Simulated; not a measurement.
**Geometry relaxation, with input and output: W**

W (1 atom in the cell), computed with DFT PBE, scalar-relativistic, plane waves, PAW, no spin polarisation.

The structure derives from an entry of the Crystallography Open Database. It belongs to a series of runs on one base structure; here: film's bulk on the substrate's plane, third vector and atoms relaxed.

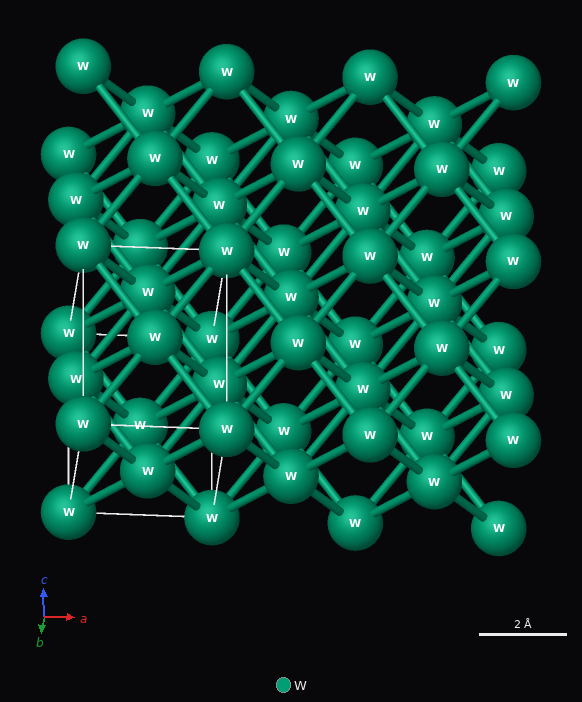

The starting structure (ball-and-stick view of the cell 4 times as large as that of the calculation, set on its symmetry axes, repeated 3 × 1 × 2, seen at an oblique angle). An atom can appear more than once, as a periodic image. Near neighbours in the periodic cell (some may lie outside the picture): W has 8 W at 2.71 to 2.87 Å.

### The input
```yaml
crystal:
  lattice:
    - [2.8741561385, 0.0, 0.0]
    - [-0.9580520462, 2.7097803943, 0.0]
    - [0.9580520462, 1.3548901971, 2.141497694]
  atoms:
    - { symbol: W, position: [0.0, 0.0, 0.0] }
basis:
  ecutwfc: 420
kpoints:
  mp_grid: { grid: [13, 13, 16] }
hamiltonian:
  xc: pbe
scf:
  occupations: { method: gaussian, width: 0.1 }
output:
  forces: true
  stress: true
  eigenvalues: true
relax:
  adjacent_minimum: "off"
  f_tol: 0.01
  max_steps: 50
  cell: { fix: [a, b, gamma], stress_tol: 0.1 }
```

Launched with:
```bash
dft run input.yaml --threads 1 --pin off --max-ram 2560MiB --backend cpu --events-out ev --progress --plain --runs-dir out
```

### Log
```
Warning: crystal.symmetry: narrowed to the stabiliser of the k-point mesh — unitary ops 8 → 4; excluded 4 operations that carry a point of the 13×13×16 mesh (shift [0, 0, 0]) off the mesh (the run samples exactly the mesh kpoints.mp_grid names, as under crystal.symmetry.detect: false, and its converged state has the mesh's symmetry, not the crystal's; ε∞, the Born charges and the force constants of a linear response (`dielectric:` by the response, `phonons.method: dfpt`) are averaged over those of the crystal's operations that the state keeps within a tolerance, where `mesh_tensors`, `unaveraged_element` or `gamma_mean_max_change_ev_ang2` stands beside them; a row that `dielectric.field_direction` solves alone is averaged likewise, with nothing beside; a Γ-centred mesh of equal divisions is mapped onto itself by every operation and keeps the whole group, as does a half-shifted one under kpoints.further_shifts: images)
Engine: dft, x86_64-unknown-linux-gnu
Pseudopotentials: kind: paw
Pseudopotential: W, paw, valence charge 14, recommended cutoff 420 eV (normal), W.paw
Functional definition: PBE
  parameter kappa = 0.804
  parameter beta = 0.06672455060314922
  exchange = pbe_x(kappa = kappa, mu = beta*pi^2/3)
  correlation = pbe_c(beta = beta)
Crystal: 1 atoms, lattice volume = 16.679 Å³
Basis set: ecut = 420 eV, 321 PW (Γ), exchange–correlation on 40×40×40 points (8 copies of the dense FFT grid, shifted against one another)
Bands: 11, of which v1, the nominal top of the filled ones, is band 7 counted from 1 (6 counted from 0)
Symmetry: 4 space group operations
k-points: 735 of 2704
Non-local potential: W, projectors of the file, l = 0: 3, l = 1: 2, l = 2: 2, l = 3: 1
PAW form: soft (Blöchl's): semilocal exchange-correlation on the pseudo side does not see the compensation charge
PAW one-centre angular grid: W, 590 points (default); XC on 64 Gauss nodes
Initial density: superposition of atomic densities (neutral atoms: chi_scale 0, normalization atom), corrected by the library's trained network
Initial wavefunctions: pseudopotential atomic-orbital guess
Functional: x = pbe(κ = 0.804, μ = 0.2195149727645171), c = pbe(β = 0.06672455060314922)
SCF iter   1: F=—  HF=-10384.736967 eV  |F-HF|=—  |Δ(HF+E_count)|=         —  Δρ=2.72e-3  dr2=4.04e-4  ethr=1.77e-3  ⟨swp⟩=5.0  Hψ=42402  notcnv=0
preconditioner: auto → none  [metal: Δε(μ)=0.017 eV  Ē_g=8.576 eV  σ=0.100 eV  W_gap=0.10  n_scr=0 (ndim 8)  ℏωp=22.3 eV  f_vac=0.000  D(μ)=0.53/eV (n_scr^D=0)]
SCF iter   2: F=—  HF=-10384.736724 eV  |F-HF|=—  |Δ(HF+E_count)|=   2.43e-4  Δρ=1.30e-3  dr2=8.08e-5  ethr=2.89e-6  ⟨swp⟩=2.4  Hψ=16958  notcnv=0
SCF iter   3: F=—  HF=-10384.736747 eV  |F-HF|=—  |Δ(HF+E_count)|=   2.36e-5  Δρ=1.92e-4  dr2=4.50e-6  ethr=5.77e-7  ⟨swp⟩=2.5  Hψ=12766  notcnv=0
SCF iter   4: F=—  HF=-10384.736746 eV  |F-HF|=—  |Δ(HF+E_count)|=   1.51e-6  Δρ=5.34e-5  dr2=1.26e-7  ethr=3.21e-8  ⟨swp⟩=2.2  Hψ=11976  notcnv=0
iter 5 did not close the SCF: its close was put off for the readings that it lacked (scf_convergence_deferred on its scf_iter line)
SCF iter   5: F=-10384.736746 eV  HF=-10384.736746 eV  |F-HF|=1.04e-9  |Δ(HF+E_count)|=   1.05e-7  Δρ=7.91e-6  dr2=4.12e-9  ethr=8.99e-10  ⟨swp⟩=2.9  Hψ=13034  notcnv=0
SCF iter   6: F=-10384.736746 eV  HF=-10384.736746 eV  |F-HF|=2.00e-11  |Δ(HF+E_count)|=   1.84e-9  Δρ=9.75e-7  dr2=7.71e-11  ethr=2.94e-11  ⟨swp⟩=1.3  Hψ=24156  notcnv=0
SCF 1 converged in 6 iterations: F = -10384.736746 eV  dr2 = 7.71e-11
  greatest PAW one-centre occupation: 1.000 electrons in one spin orbital (limit 2), on the W atom at site 0 (counted from 0), in its partial waves of l = 0
relax step   1: F+E_penalty+E_count = -10384.73674590 eV  Δ(F+E_penalty+E_count) = +0.000e0 eV  max|allowed force component| = 0.000e0 eV/Å  Δτ_max = 0.0000 Å  P = -7.812 GPa  Ω = 16.679 Å³  fix = [a, b, gamma]  reactions: a -15.322, b -15.322 GPa; gamma +5.574 GPa/rad  (6 SCF iters, dr2 threshold 1.00e-7 eV, accepted)
Crystal: 1 atoms, lattice volume = 17.314 Å³
Basis set: ecut = 420 eV, 345 PW (Γ), exchange–correlation on 40×40×40 points (8 copies of the dense FFT grid, shifted against one another)
Initial density: handed on by an earlier stage of this run
Initial wavefunctions: those handed on with the density
iter 1 solved again at ethr=1.83e-5 eV; its pass at ethr=3.10e-3 eV (dr2=2.56e-3 eV) is discarded
SCF iter   1: F=—  HF=-10384.731317 eV  |F-HF|=—  |Δ(HF+E_count)|=         —  Δρ=5.16e-3  dr2=2.66e-3  ethr=1.83e-5  ⟨swp⟩=1.2  Hψ=57740  notcnv=0
preconditioner: auto → none  [metal: Δε(μ)=0.022 eV  Ē_g=8.245 eV  σ=0.100 eV  W_gap=0.13  n_scr=0 (ndim 8)  ℏωp=21.9 eV  f_vac=0.000  D(μ)=0.45/eV (n_scr^D=0)]
SCF iter   2: F=—  HF=-10384.730733 eV  |F-HF|=—  |Δ(HF+E_count)|=   5.83e-4  Δρ=2.22e-3  dr2=3.41e-4  ethr=1.83e-5  ⟨swp⟩=1.1  Hψ=8200  notcnv=0
SCF iter   3: F=—  HF=-10384.730728 eV  |F-HF|=—  |Δ(HF+E_count)|=   5.51e-6  Δρ=3.93e-4  dr2=8.36e-6  ethr=2.44e-6  ⟨swp⟩=1.0  Hψ=8147  notcnv=0
SCF iter   4: F=—  HF=-10384.730730 eV  |F-HF|=—  |Δ(HF+E_count)|=   2.53e-6  Δρ=4.00e-5  dr2=2.37e-7  ethr=5.97e-8  ⟨swp⟩=2.5  Hψ=12552  notcnv=0
SCF iter   5: F=-10384.730730 eV  HF=-10384.730730 eV  |F-HF|=1.21e-9  |Δ(HF+E_count)|=   8.18e-8  Δρ=9.13e-6  dr2=3.36e-9  ethr=7.14e-10  ⟨swp⟩=5.7  Hψ=38423  notcnv=0
SCF 2 converged in 5 iterations: F = -10384.730730 eV  dr2 = 3.36e-9
relax step   2: F+E_penalty+E_count = -10384.73073025 eV  Δ(F+E_penalty+E_count) = +6.016e-3 eV  max|allowed force component| = 0.000e0 eV/Å  Δτ_max = 0.0000 Å  P = -17.915 GPa  Ω = 17.314 Å³  energy of the carried Pulay correction = -2.666e-4 eV  fix = [a, b, gamma]  (5 SCF iters, dr2 threshold 1.00e-7 eV, rejected (line search))
Crystal: 1 atoms, lattice volume = 16.952 Å³
iter 1 solved again at ethr=5.50e-6 eV; its pass at ethr=3.10e-3 eV (dr2=7.71e-4 eV) is discarded
SCF iter   1: F=—  HF=-10384.742499 eV  |F-HF|=—  |Δ(HF+E_count)|=         —  Δρ=2.90e-3  dr2=8.07e-4  ethr=5.50e-6  ⟨swp⟩=1.3  Hψ=57617  notcnv=0
preconditioner: auto → none  [metal: Δε(μ)=0.006 eV  Ē_g=8.431 eV  σ=0.100 eV  W_gap=0.03  n_scr=0 (ndim 8)  ℏωp=22.1 eV  f_vac=0.000  D(μ)=0.50/eV (n_scr^D=0)]
SCF iter   2: F=—  HF=-10384.742319 eV  |F-HF|=—  |Δ(HF+E_count)|=   1.81e-4  Δρ=1.24e-3  dr2=1.02e-4  ethr=5.50e-6  ⟨swp⟩=1.1  Hψ=8206  notcnv=0
SCF iter   3: F=—  HF=-10384.742315 eV  |F-HF|=—  |Δ(HF+E_count)|=   4.07e-6  Δρ=2.23e-4  dr2=2.64e-6  ethr=7.27e-7  ⟨swp⟩=1.0  Hψ=8088  notcnv=0
SCF iter   4: F=—  HF=-10384.742313 eV  |F-HF|=—  |Δ(HF+E_count)|=   1.41e-6  Δρ=2.53e-5  dr2=9.65e-8  ethr=1.89e-8  ⟨swp⟩=2.7  Hψ=12390  notcnv=0
SCF iter   5: F=—  HF=-10384.742313 eV  |F-HF|=—  |Δ(HF+E_count)|=   3.05e-8  Δρ=5.11e-6  dr2=1.44e-9  ethr=6.89e-10  ⟨swp⟩=2.0  Hψ=11848  notcnv=0
SCF iter   6: F=—  HF=-10384.742313 eV  |F-HF|=—  |Δ(HF+E_count)|=  3.24e-10  Δρ=6.80e-7  dr2=5.98e-11  ethr=1.03e-11  ⟨swp⟩=2.7  Hψ=12401  notcnv=0
SCF iter   7: F=-10384.742313 eV  HF=-10384.742313 eV  |F-HF|=9.09e-12  |Δ(HF+E_count)|=  1.64e-11  Δρ=6.94e-8  dr2=4.72e-13  ethr=1.00e-12  ⟨swp⟩=4.1  Hψ=24103  notcnv=0
SCF 3 converged in 7 iterations: F = -10384.742313 eV  dr2 = 4.72e-13
relax step   3: F+E_penalty+E_count = -10384.74231307 eV  Δ(F+E_penalty+E_count) = -5.567e-3 eV  max|allowed force component| = 0.000e0 eV/Å  Δτ_max = 0.0000 Å  P = -12.469 GPa  Ω = 16.952 Å³  energy of the carried Pulay correction = -1.160e-4 eV  fix = [a, b, gamma]  reactions: a -18.483, b -18.483 GPa; gamma +7.005 GPa/rad  (7 SCF iters, accepted)
Crystal: 1 atoms, lattice volume = 16.936 Å³
Basis set: ecut = 420 eV, 341 PW (Γ), exchange–correlation on 40×40×40 points (8 copies of the dense FFT grid, shifted against one another)
iter 1 solved again at ethr=8.64e-9 eV; its pass at ethr=3.10e-3 eV (dr2=1.21e-6 eV) is discarded
SCF iter   1: F=—  HF=-10384.742345 eV  |F-HF|=—  |Δ(HF+E_count)|=         —  Δρ=1.33e-4  dr2=1.69e-6  ethr=8.64e-9  ⟨swp⟩=2.8  Hψ=54999  notcnv=0
preconditioner: auto → none  [metal: Δε(μ)=0.006 eV  Ē_g=8.440 eV  σ=0.100 eV  W_gap=0.03  n_scr=0 (ndim 8)  ℏωp=22.1 eV  f_vac=0.000  D(μ)=0.50/eV (n_scr^D=0)]
SCF iter   2: F=—  HF=-10384.742343 eV  |F-HF|=—  |Δ(HF+E_count)|=   2.20e-6  Δρ=5.65e-5  dr2=2.11e-7  ethr=8.64e-9  ⟨swp⟩=2.0  Hψ=10507  notcnv=0
SCF iter   3: F=-10384.742343 eV  HF=-10384.742343 eV  |F-HF|=1.28e-9  |Δ(HF+E_count)|=   3.61e-9  Δρ=1.03e-5  dr2=5.52e-9  ethr=7.14e-10  ⟨swp⟩=4.3  Hψ=26266  notcnv=0
SCF 4 converged in 3 iterations: F = -10384.742343 eV  dr2 = 5.52e-9
relax step   4: F+E_penalty+E_count = -10384.74234290 eV  Δ(F+E_penalty+E_count) = -2.983e-5 eV  max|allowed force component| = 0.000e0 eV/Å  Δτ_max = 0.0000 Å  P = -12.208 GPa  Ω = 16.936 Å³  energy of the carried Pulay correction = -1.092e-4 eV  fix = [a, b, gamma]  reactions: a -18.308, b -18.308 GPa; gamma +6.931 GPa/rad  (3 SCF iters, dr2 threshold 1.00e-7 eV, accepted)
Initial wavefunctions: pseudopotential atomic-orbital guess (no wavefunctions were taken with the density)
iter 1 solved again at ethr=3.41e-8 eV; its pass at ethr=3.10e-3 eV (dr2=4.77e-6 eV) is discarded
SCF iter   1: F=—  HF=-10384.742452 eV  |F-HF|=—  |Δ(HF+E_count)|=         —  Δρ=1.25e-4  dr2=1.14e-7  ethr=3.41e-8  ⟨swp⟩=3.0  Hψ=65883  notcnv=0
preconditioner: auto → none  [metal: Δε(μ)=0.005 eV  Ē_g=8.440 eV  σ=0.100 eV  W_gap=0.03  n_scr=0 (ndim 8)  ℏωp=22.1 eV  f_vac=0.000  D(μ)=0.50/eV (n_scr^D=0)]
SCF iter   2: F=—  HF=-10384.742452 eV  |F-HF|=—  |Δ(HF+E_count)|=   4.94e-7  Δρ=6.22e-5  dr2=2.71e-8  ethr=8.12e-10  ⟨swp⟩=1.2  Hψ=8517  notcnv=0
SCF iter   3: F=—  HF=-10384.742453 eV  |F-HF|=—  |Δ(HF+E_count)|=   8.38e-7  Δρ=1.67e-6  dr2=1.46e-10  ethr=1.93e-10  ⟨swp⟩=2.0  Hψ=11823  notcnv=0
SCF iter   4: F=-10384.742453 eV  HF=-10384.742453 eV  |F-HF|=9.09e-12  |Δ(HF+E_count)|=  3.42e-10  Δρ=3.70e-7  dr2=7.78e-12  ethr=1.00e-12  ⟨swp⟩=5.4  Hψ=30215  notcnv=0
SCF 5 converged in 4 iterations: F = -10384.742453 eV  dr2 = 7.78e-12
relax step   5: F+E_penalty+E_count = -10384.74245326 eV  Δ(F+E_penalty+E_count) = -1.104e-4 eV  max|allowed force component| = 0.000e0 eV/Å  Δτ_max = 0.0000 Å  P = -12.210 GPa  Ω = 16.936 Å³  fix = [a, b, gamma]  reactions: a -18.311, b -18.311 GPa; gamma +6.932 GPa/rad  stress off target by 1.72e-2 GPa on what of the cell is left free  SCF on the basis re-selected at this cell (its energy is not comparable with the rows above)  (4 SCF iters)
```

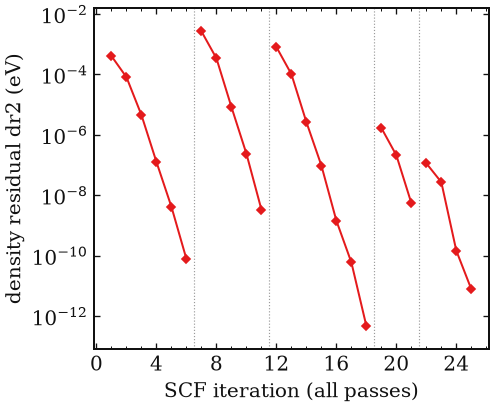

Convergence of the self-consistent field: density residual dr2 against the SCF iteration. The dotted lines part the SCF passes of the relaxation: geometry steps, rejected trials and re-solves on a re-selected basis. The 5 passes take 3 to 7 iterations each, 25 in all.

```
basis re-selected at this cell: Δ(F+E_penalty+E_count) = -1.104e-4 eV, ΔP = -0.002 GPa vs the last step (what re-selecting the basis moved, of the pressure what is left beyond the Pulay correction that the steps carried, after the strain that the cell walked since its last selection, with what the two solves' SCF thresholds leave and, on support functions, any second-order correction that the steps lacked; it is no measure of the basis error at this ecutwfc). This SCF's stress stands 1.72e-2 GPa from its target on what of the cell is left free (relax.cell.stress_tol is 1.00e-1 GPa) and its largest allowed force component is 0.00e0 eV/Å (relax.f_tol is 1.00e-2 eV/Å): within both
SCF converged after 4 iterations
Free energy (F): -10384.742453 eV
Harris-Foulkes:  -10384.742453 eV  (|F-HF|=9.09e-12)
Internal energy: -10384.739965 eV  (E = F + TS)
E sigma→0 (E₀):  -10384.741209 eV
Entropy (-TS):   -0.002489 eV (-2.489 meV/atom)
Fermi energy:    21.010367 eV
--- Per-component energies (eV) ---
  E_band       = -103.749884
  E_kinetic    = 447.321913
  E_local      = -646.265279  (includes V_loc(G=0)·N_el)
  E_nonlocal   = 0.176357
  E_hartree    = 228.643189
  E_xc         = -266.026165
  E_vxc        = -237.578091  (∫ρ·V_xc dr)
  E_paw        = -8562.228548  (= ΣΔE_a)
  E_vpaw       = -124.691037  (= ΣTr[D̂ρ^β])
  E_aug_tail   = -0.000060  (compensation charges beyond the density's cutoff)
  E_ewald      = -1586.361373
  E_smearing   = -0.002489  (= −TS)
  E_closure    = 0.000000  (closes the sum)
  Σ components = -10384.742453   (vs F -10384.742453, Δ=0.00e0)
--- Forces (eV/Å), atoms counted from 1 ---
  atom   1  W      0.00000000     0.00000000    -0.00000000
  max |Σ_I F_I| component: 2.47e-32 eV/Å
--- Stress (GPa, compression-positive) ---
      -18.167225      -0.406887       0.003110
       -0.406887     -18.454938       0.004398
        0.003110       0.004398      -0.009160
  P = ⅓ Tr σ = -12.2104 GPa (-122.104 kbar)
--- Band table (eV; the first three rows and the last of 735) ---
  k-point 0: bands = ["-53.2121", "-16.9944", "-16.8938", "-16.7965", "11.7242", "19.0932", "19.9813", "20.3371", "22.7974", "23.5699", "34.8776"]
  k-point 1: bands = ["-53.2071", "-16.9942", "-16.9133", "-16.8455", "11.9200", "19.2864", "20.0206", "20.1936", "22.7828", "23.2771", "35.0936"]
  k-point 2: bands = ["-53.1927", "-16.9937", "-16.9834", "-16.9684", "12.4819", "19.8101", "19.8582", "20.0836", "22.6372", "22.7572", "35.6281"]
  k-point 734: bands = ["-53.0303", "-17.7202", "-17.7001", "-17.4917", "15.6047", "15.7864", "24.5970", "25.1354", "26.5430", "28.4198", "28.9829"]
--- Relaxed structure (4 steps of the walk, 3 accepted, 1 SCFs on fresh bases) ---
  F+E_penalty+E_count = -10384.74245326 eV   max|allowed force component| = 0.000e0 eV/Å   (the final SCF, on the basis selected at the relaxed cell)
  cell:  # Å, volume = 16.9359 Å³
    - [2.874156082781347, -7.880579122202571e-8, 0.0005659769711481473]
    - [-0.9580521019259128, 2.7097803154839464, 0.0005659770475195434]
    - [0.9584736928213851, 1.3554864955222101, 2.1750894109711574]
  atoms:
    - { symbol: W, position: [0.0, 0.0, 0.0] }
```

### Trajectory as extended XYZ (Å, eV, eV/Å), 5 frames, from step=1 to step=5
```
1
Lattice="2.8742 0.0000 0.0000 -0.9581 2.7098 0.0000 0.9581 1.3549 2.1415" Properties=species:S:1:pos:R:3:forces:R:3 step=1 energy=-10384.73675 pressure_GPa=-7.81
W     0.0000    0.0000    0.0000    0.0000   0.0000   0.0000
1
Lattice="2.8742 0.0000 0.0005 -0.9581 2.7098 0.0005 0.9585 1.3555 2.2236" Properties=species:S:1:pos:R:3:forces:R:3 step=2 energy=-10384.73073 pressure_GPa=-17.92 accepted=F
W     0.0000    0.0000    0.0000    0.0000   0.0000   0.0000
1
Lattice="2.8742 0.0000 0.0004 -0.9581 2.7098 0.0004 0.9584 1.3553 2.1770" Properties=species:S:1:pos:R:3:forces:R:3 step=3 energy=-10384.74231 pressure_GPa=-12.47
W     0.0000    0.0000    0.0000    0.0000   0.0000   0.0000
1
Lattice="2.8742 0.0000 0.0006 -0.9581 2.7098 0.0006 0.9585 1.3555 2.1751" Properties=species:S:1:pos:R:3:forces:R:3 step=4 energy=-10384.74234 pressure_GPa=-12.21
W     0.0000    0.0000    0.0000    0.0000   0.0000   0.0000
1
Lattice="2.8742 0.0000 0.0006 -0.9581 2.7098 0.0006 0.9585 1.3555 2.1751" Properties=species:S:1:pos:R:3:forces:R:3 step=5 energy=-10384.74245 pressure_GPa=-12.21
W     0.0000    0.0000    0.0000    0.0000   0.0000   0.0000
```

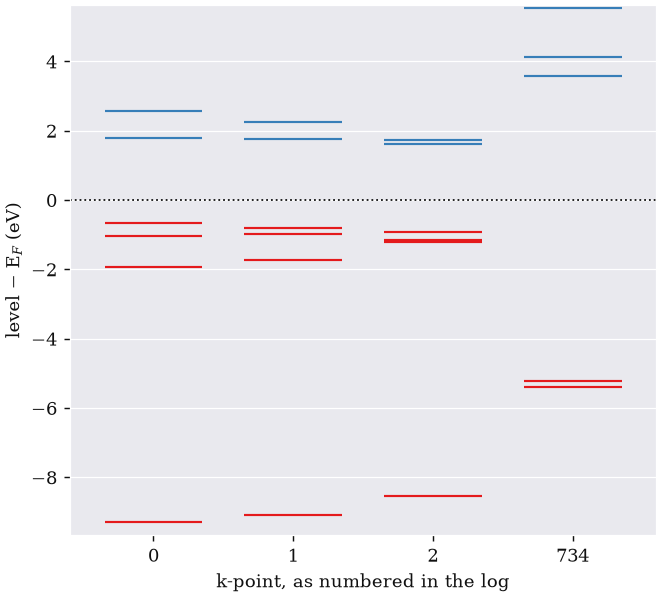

Kohn–Sham levels near the Fermi level (dotted) at the few k-points that the log prints; levels within 0.02 eV of each other stand side by side. The system is metallic on the full mesh.

### Key numbers

- outcome: converged
- space group (tolerance 0.01 Å): Fmmm (69)
- electrons treated: 14
- free energy: −10384.7425 eV
- Fermi energy: 21.010 eV
- gap on the k-point mesh: none (metallic)
- pressure: −12.21 GPa
- final volume: 16.94 Å³
- largest force (length of the vector) at the end: under 0.001 eV/Å
- final cell: a = 2.874 Å, b = 2.874 Å, c = 2.736 Å, α = 69.49°, β = 69.49°, γ = 109.47°
- hardware: 1 thread of Intel Xeon (Sapphire Rapids), 192 GiB of memory available, shared host
- wall time: 32 s
- peak memory: 0.48 GiB

### Notes

The program warns: the k-point mesh lowers the symmetry that the run can use. Spin–orbit coupling is left out, which matters for W.
